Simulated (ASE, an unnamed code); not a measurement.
## Relaxing CsCa2Ta3O10 (P4/mmm) (64 atoms)

Aim: bring CsCa2Ta3O10 (P4/mmm) (64 atoms) to a nearby minimum of the energy and see what moves.

Main program and level: unnamed code; Kohn-Sham DFT, PBEsol, PAW (set soft_2), plane waves.

## 1. The starting structure

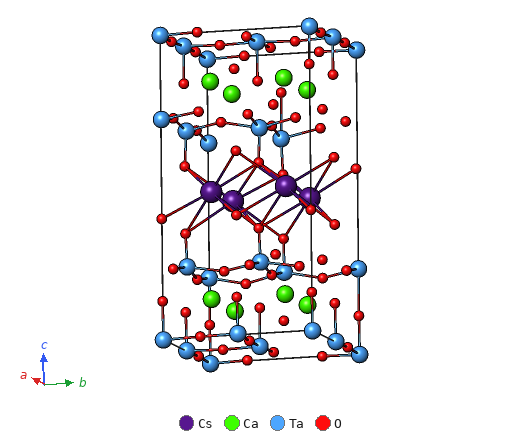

Start, viewed slightly off an axis; caesium purple, calcium green, tantalum blue, oxygen red. Some periodic images of atoms are drawn too.

The cell holds 64 atoms: 4 Cs, 8 Ca, 12 Ta and 40 O. Cell: a = 7.732 Å, b = 7.732 Å, c = 15.254 Å, α = 90.0°, β = 90.0°, γ = 90.0°. It derives from CsCa2Ta3O10 (P4/mmm), repeated 2×2×1. CsCa2Ta3O10, space group P4/mmm, structure from the Crystallography Open Database, 2 x 2 x 1 conventional cells; every coordinate displaced by a Gaussian of 0.04 Å.

Before any run, some limits are plain. Only the Γ point is sampled, in a cell whose shortest periodic width is 8 Å. Spin–orbit coupling is left out, which matters for the levels of the heavy elements.

## 2. Single point at the start

A single point comes first, to see the forces before anything moves.

input.yaml reads:

```yaml
crystal:
  lattice:
    - [7.7318, 0.0, 0.0]
    - [0.0, 7.7318, 0.0]
    - [0.0, 0.0, 15.2538]
  atoms:
    - { symbol: Cs, position: [0.26048, 0.24589, 0.50391] }
    - { symbol: Ca, position: [0.24665, 0.24657, 0.14422] }
    - { symbol: Ca, position: [0.24922, 0.24177, 0.85709] }
    - { symbol: Ta, position: [0.00238, 0.00295, 0.99777] }
    - { symbol: Ta, position: [0.00815, 0.00274, 0.27869] }
    - { symbol: Ta, position: [0.00279, 0.00529, 0.72164] }
    - { symbol: O, position: [0.00878, 0.24712, 0.25204] }
    - { symbol: O, position: [0.2503, 0.99845, 0.25447] }
    - { symbol: O, position: [0.99197, 0.2506, 0.741] }
    - { symbol: O, position: [0.25042, 0.00264, 0.7439] }
    - { symbol: O, position: [0.00326, 0.00063, 0.12467] }
    - { symbol: O, position: [0.98959, 0.9944, 0.87547] }
    - { symbol: O, position: [0.99482, 0.99735, 0.39583] }
    - { symbol: O, position: [0.01133, 0.99379, 0.60781] }
    - { symbol: O, position: [0.00326, 0.2503, 0.00127] }
    - { symbol: O, position: [0.2556, 0.00338, 0.0018] }
    - { symbol: Cs, position: [0.25052, 0.75654, 0.49956] }
    - { symbol: Ca, position: [0.25349, 0.73584, 0.14906] }
    - { symbol: Ca, position: [0.25877, 0.74939, 0.85436] }
    - { symbol: Ta, position: [0.99456, 0.49966, 0.00418] }
    - { symbol: Ta, position: [0.00654, 0.50508, 0.28284] }
    - { symbol: Ta, position: [0.01003, 0.49365, 0.72099] }
    - { symbol: O, position: [0.99804, 0.75867, 0.25649] }
    - { symbol: O, position: [0.2453, 0.49626, 0.25536] }
    - { symbol: O, position: [0.00332, 0.75578, 0.74849] }
    - { symbol: O, position: [0.24226, 0.50555, 0.74499] }
    - { symbol: O, position: [0.99502, 0.49516, 0.12436] }
    - { symbol: O, position: [0.99527, 0.49261, 0.87391] }
    - { symbol: O, position: [0.99654, 0.49875, 0.39367] }
    - { symbol: O, position: [0.00189, 0.5014, 0.60383] }
    - { symbol: O, position: [0.00926, 0.75453, 0.99897] }
    - { symbol: O, position: [0.2498, 0.50464, 0.00099] }
    - { symbol: Cs, position: [0.74819, 0.25371, 0.49602] }
    - { symbol: Ca, position: [0.74388, 0.24742, 0.1446] }
    - { symbol: Ca, position: [0.75204, 0.25521, 0.85807] }
    - { symbol: Ta, position: [0.49814, 0.00043, 0.00169] }
    - { symbol: Ta, position: [0.49817, 0.00933, 0.27671] }
    - { symbol: Ta, position: [0.49954, 0.01223, 0.72241] }
    - { symbol: O, position: [0.49978, 0.25702, 0.25485] }
    - { symbol: O, position: [0.75535, 0.99588, 0.25021] }
    - { symbol: O, position: [0.49081, 0.24313, 0.74553] }
    - { symbol: O, position: [0.74974, 0.00486, 0.74525] }
    - { symbol: O, position: [0.50338, 0.99756, 0.12731] }
    - { symbol: O, position: [0.49763, 0.99895, 0.87867] }
    - { symbol: O, position: [0.49752, 0.99998, 0.38634] }
    - { symbol: O, position: [0.49151, 0.99765, 0.60759] }
    - { symbol: O, position: [0.4935, 0.2415, 0.99838] }
    - { symbol: O, position: [0.74579, 0.99709, 0.99711] }
    - { symbol: Cs, position: [0.75397, 0.75616, 0.49973] }
    - { symbol: Ca, position: [0.7468, 0.74155, 0.14597] }
    - { symbol: Ca, position: [0.75425, 0.74921, 0.85577] }
    - { symbol: Ta, position: [0.50744, 0.49378, 0.00043] }
    - { symbol: Ta, position: [0.49972, 0.50159, 0.27802] }
    - { symbol: Ta, position: [0.49806, 0.50215, 0.71869] }
    - { symbol: O, position: [0.49652, 0.76009, 0.25665] }
    - { symbol: O, position: [0.74542, 0.5049, 0.2493] }
    - { symbol: O, position: [0.50559, 0.74752, 0.74465] }
    - { symbol: O, position: [0.74869, 0.50432, 0.74401] }
    - { symbol: O, position: [0.50305, 0.4943, 0.12735] }
    - { symbol: O, position: [0.50199, 0.4947, 0.87245] }
    - { symbol: O, position: [0.49497, 0.49023, 0.38975] }
    - { symbol: O, position: [0.50347, 0.49683, 0.60455] }
    - { symbol: O, position: [0.49642, 0.74667, 0.99599] }
    - { symbol: O, position: [0.74375, 0.49843, 0.99974] }
kpoints:
  mp_grid: { grid: [1, 1, 1] }
hamiltonian:
  xc: pbesol
scf:
  occupations: { method: gaussian, width: 0.025 }
output:
  forces: true
  stress: true
  populations: true
  dos:
    method: { smearing: { sigma: 0.1 } }
    de: 0.1
    projected: { site_lists: { Ca: [Ca], Cs: [Cs], O: [O], Ta: [Ta] } }
  eigenvalues: true
```

Started as:

```console
$ dft run input.yaml --threads 4 --pin off --max-ram 8192MiB --backend cpu --events-out ev --progress --plain --runs-dir out
```

Numbers of over 12 decimals in the logs are rounded to 6 here.

Output:

```text
Engine: dft, aarch64-unknown-linux-gnu
Pseudopotentials: kind: paw
Pseudopotential: Cs, paw, valence charge 9, recommended cutoff 420 eV (normal), Cs.paw
Pseudopotential: Ca, paw, valence charge 10, recommended cutoff 420 eV (normal), Ca.paw
Pseudopotential: Ta, paw, valence charge 13, recommended cutoff 420 eV (normal), Ta.paw
Pseudopotential: O, paw, valence charge 6, recommended cutoff 420 eV (normal), O.paw
[... 3 lines on functional and potentials left out ...]
Crystal: 64 atoms, lattice volume = 911.883 Å³
Basis set: ecut = 420 eV, 17855 PW (Γ), exchange–correlation on 108×108×216 points (8 copies of the dense FFT grid, shifted against one another)
Bands: 320, of which v1, the nominal top of the filled ones, is band 256 counted from 1 (255 counted from 0)
Symmetry: 1 space group operations
Space group: P1 (ITA 1), of the structure as read, at distance tolerance 9.7e-5 Å
k-points: 1
[... 13 lines on functional and potentials left out ...]
Initial density: superposition of atomic densities (neutral atoms: chi_scale 0, normalization atom), corrected by the library's trained network
Initial wavefunctions: pseudopotential atomic-orbital guess
Functional: x = pbesol(κ = 0.804, μ = 0.123457), c = pbesol(β = 0.046)
SCF iter   1: F=—  HF=-176885.305146 eV  |F-HF|=—  |Δ(HF+E_count)|=         —  Δρ=1.48e-2  dr2=1.57e0  ethr=1.77e-3  ⟨swp⟩=7.0  Hψ=1468  notcnv=0  defer=36
preconditioner: auto → Resta (q_TF=auto, 2.478 Å⁻¹)  ε∞=4.2  [insulator: Δε(μ)=1.911 eV  Ē_g=13.647 eV  σ=0.025 eV  W_gap=1.00  n_scr=240 (ndim 8)  ℏωp=24.6 eV  f_vac=0.056  D(μ)=0.00/eV (n_scr^D=0)  ε∞_Penn≈4.2]
SCF iter   2: F=—  HF=-176884.931641 eV  |F-HF|=—  |Δ(HF+E_count)|=   3.74e-1  Δρ=4.22e-3  dr2=1.34e-1  ethr=3.06e-4  ⟨swp⟩=2.0  Hψ=535  notcnv=0  defer=57
SCF iter   3: F=—  HF=-176884.908050 eV  |F-HF|=—  |Δ(HF+E_count)|=   2.36e-2  Δρ=1.79e-3  dr2=2.04e-2  ethr=2.61e-5  ⟨swp⟩=2.0  Hψ=427  notcnv=0  defer=57
SCF iter   4: F=—  HF=-176884.906758 eV  |F-HF|=—  |Δ(HF+E_count)|=   1.29e-3  Δρ=9.60e-4  dr2=9.37e-3  ethr=3.98e-6  ⟨swp⟩=2.0  Hψ=422  notcnv=0  defer=57
SCF iter   5: F=—  HF=-176884.905570 eV  |F-HF|=—  |Δ(HF+E_count)|=   1.19e-3  Δρ=2.31e-4  dr2=4.20e-4  ethr=1.83e-6  ⟨swp⟩=2.0  Hψ=402  notcnv=0  defer=57
SCF iter   6: F=—  HF=-176884.905783 eV  |F-HF|=—  |Δ(HF+E_count)|=   2.13e-4  Δρ=1.55e-4  dr2=2.10e-4  ethr=8.19e-8  ⟨swp⟩=2.0  Hψ=435  notcnv=0  defer=57
SCF iter   7: F=—  HF=-176884.905750 eV  |F-HF|=—  |Δ(HF+E_count)|=   3.32e-5  Δρ=3.42e-5  dr2=1.34e-5  ethr=4.09e-8  ⟨swp⟩=2.0  Hψ=435  notcnv=0  defer=57
SCF iter   8: F=—  HF=-176884.903728 eV  |F-HF|=—  |Δ(HF+E_count)|=   2.02e-3  Δρ=2.39e-5  dr2=5.05e-6  ethr=2.62e-9  ⟨swp⟩=3.0  Hψ=521  notcnv=0  defer=57
SCF iter   9: F=—  HF=-176884.903729 eV  |F-HF|=—  |Δ(HF+E_count)|=   4.06e-7  Δρ=1.09e-5  dr2=1.07e-6  ethr=9.86e-10  ⟨swp⟩=2.0  Hψ=435  notcnv=0  defer=57
SCF iter  10: F=—  HF=-176884.903729 eV  |F-HF|=—  |Δ(HF+E_count)|=   4.41e-8  Δρ=3.48e-6  dr2=1.15e-7  ethr=2.10e-10  ⟨swp⟩=2.0  Hψ=423  notcnv=0  defer=57
SCF iter  11: F=-176884.903729 eV  HF=-176884.903729 eV  |F-HF|=2.49e-8  |Δ(HF+E_count)|=   9.51e-8  Δρ=2.67e-6  dr2=6.09e-8  ethr=1.95e-11  ⟨swp⟩=16.0  Hψ=1964  notcnv=0
SCF 1 converged in 11 iterations: F = -176884.903729 eV  dr2 = 6.09e-8
  greatest PAW one-centre occupation: 1.000 electrons in one spin orbital (limit 2), on the Ta atom at site 4 (counted from 0), in its partial waves of l = 0
SCF converged after 11 iterations
Free energy (F): -176884.903729 eV
Harris-Foulkes:  -176884.903729 eV  (|F-HF|=2.49e-8)
Internal energy: -176884.903729 eV  (E = F + TS)
E sigma→0 (E₀):  -176884.903729 eV
Fermi energy:    8.971826 eV
--- Per-component energies (eV) ---
  E_band       = -3789.025268
  E_kinetic    = 14212.525530
  E_local      = -50471.278076  (includes V_loc(G=0)·N_el)
  E_nonlocal   = 2797.628334
  E_hartree    = 20589.060737
  E_xc         = -7307.110221
  E_vxc        = -8066.360326  (∫ρ·V_xc dr)
  E_paw        = -132013.610710  (= ΣΔE_a)
  E_vpaw       = -3439.767920  (= ΣTr[D̂ρ^β])
  E_aug_tail   = 0.099901  (compensation charges beyond the density's cutoff)
  E_ewald      = -24697.721493
  E_core_change = 5.502269  (= ΣΔE_core)
  E_smearing   = -0.000000  (= −TS)
  E_closure    = 0.000000  (closes the sum)
  Σ components = -176884.903729   (vs F -176884.903729, Δ=0.00e0)
--- Forces (eV/Å), atoms counted from 1 ---
  atom   1  Cs    -0.18383976     0.01972893     0.00370013
  atom   2  Ca    -0.15963814    -0.18650378     0.11018441
  atom   3  Ca     0.24150758     0.25225505    -0.00779899
  atom   4  Ta    -1.01025294    -0.77368848     1.83224319
  atom   5  Ta    -1.84109194     0.65956671     2.12164368
  atom   6  Ta    -0.38803759    -1.92163486    -0.80222411
  atom   7  O     -0.46888293     1.77551883    -0.89550716
  atom   8  O      0.47108619    -0.04638591    -1.51095156
  atom   9  O      0.07405749     0.11761238     1.82291066
  atom  10  O     -0.15293951    -0.05628008     2.12084149
  atom  11  O      0.00993398     0.06558130     0.68341939
  atom  12  O      0.47950841     0.69306424    -1.88113031
  atom  13  O      0.20546530     0.18545517     0.36346620
  atom  14  O     -0.16429724     0.08411860    -2.20837236
[...]
atom  63  O     -0.36816687    -0.84280877     0.10735751
  atom  64  O      2.46850051     0.31664002    -0.02174392
  max |Σ_I F_I| component: 7.82e-5 eV/Å
--- Stress (GPa, compression-positive) ---
        5.802158       0.050440      -0.083615
        0.050440       5.809838      -0.136422
       -0.083615      -0.136422       9.542123
  P = ⅓ Tr σ = 7.0514 GPa (70.514 kbar)
--- Band table (eV) ---
  k-point 0: bands = ["-59.3962", "-59.2971", "-59.1320", "-59.1304", [... 304 levels ...], "14.4578", "14.5036", "14.5206", "14.5330", "14.5668", "14.5895", "14.6170", "14.6409", "14.7599", "14.7993", "14.8100", "14.8527"]
--- Löwdin populations: 64 sites ---
  site symbol       q [e]
     0     Cs      8.1395
     1     Ca      8.2834
     2     Ca      8.2852
[...]
63      O      6.7536
  spilling = 0.007555 (of n_electrons = 512.000000)
```

Elapsed: 22 s, on 4 threads of Arm Neoverse N1, shared host; peak memory 1.2 GiB.

Numbers from this run:

| Quantity | Value |
| --- | --- |
| free energy | -176884.9037 eV |
| free energy per atom | -2763.8266 eV/atom |
| SCF cycles | 11 |
| pressure | 7.051 GPa |
| r.m.s. force component | 1.296 eV/Å |
| longest force | 6.108 eV/Å |
| Fermi energy | 8.972 eV |
| gap (highest filled to lowest empty level) | 2.058 eV |
| spilling of the projection | 0.007555 |

The r.m.s. force component of 1.3 eV/Å and the pressure of 7.1 GPa set the starting point.

Neighbours are counted within 2.76 Å (O-Ta), 3.22 Å (O-Ca), 3.68 Å (O-Cs).

Length of the force by element and coordination:

| element | coordination | atoms | mean length of the force (eV/Å) | spread | least | most |
| --- | --- | --- | --- | --- | --- | --- |
| Ca | all | 8 | 0.580 | 0.266 | 0.187 | 0.957 |
| Cs | all | 4 | 0.151 | 0.0349 | 0.102 | 0.185 |
| O | all | 40 | 1.90 | 1.20 | 0.312 | 6.11 |
| O | 4 | 16 | 2.01 | 0.794 | 1.16 | 3.99 |
| O | 5 | 8 | 2.57 | 1.84 | 0.313 | 6.11 |
| O | 6 | 16 | 1.45 | 0.920 | 0.312 | 2.90 |
| Ta | all | 12 | 3.02 | 0.846 | 1.77 | 4.62 |

[end of part 1 of 3]

[Logs are printed without paths, hosts, clocks, repeated set-up lines and the standing remarks that a program may print on its own settings, such as how far it seeks lower states.]

[Hosts, paths, dates, database ids (printed as entryN), source tags and the programs' standing remarks are cut or masked in the printed files.]
